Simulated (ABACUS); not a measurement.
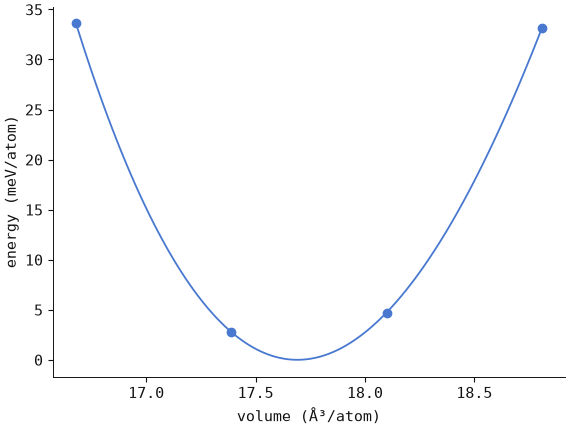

The picture above shows the energy against volume for WS₂, space group R3m (No. 160).

Structure:
```xyz
3
Lattice="1.5790 0.9116 6.1633 -1.5790 0.9116 6.1633 0.0000 -1.8233 6.1633" Properties=species:S:1:pos:R:3 pbc="T T T"
W     0.0000    0.0000    0.0000
S     0.0000    0.0000   10.7427
S     0.0000    0.0000   13.8730
```

How it was computed, with ABACUS 3.10.1: DFT in plane waves or numerical atomic orbitals with pseudopotentials, no spin polarisation; energies at scaled volumes of the given cell, shape and fractions fixed, counted from the fit's minimum, third-order Birch-Murnaghan fit. Level: PBEsol.

- k mesh: 8×8×8
- occupations: Fermi–Dirac
- smearing width: 0.05 eV
- potentials: SG15 ONCV 1.2 PBE
- wave cutoff: 1007 eV
- density cutoff: 4027 eV
- program settings: basis pw

Give the fitted equation-of-state parameters.

Answer. A third-order Birch–Murnaghan fit gives V0 = 17.69 Å³/atom, B0 = 168 GPa and B′ = 4.3.

Keep in mind: shape and atomic fractions are frozen while scaling, which makes layered, chain and framework solids too stiff.

Run times: 5 timed runs behind this (PBEsol equation of state; inputs of 3 atoms) took 79 s to 5.5 min of wall time each (median 86 s), on 4 MPI ranks of Intel Xeon 6975P-C (Granite Rapids). Launch command: `OMP_NUM_THREADS=1 mpirun -np 4 abacus > log`. The hosts were shared with other jobs, which can slow a run.
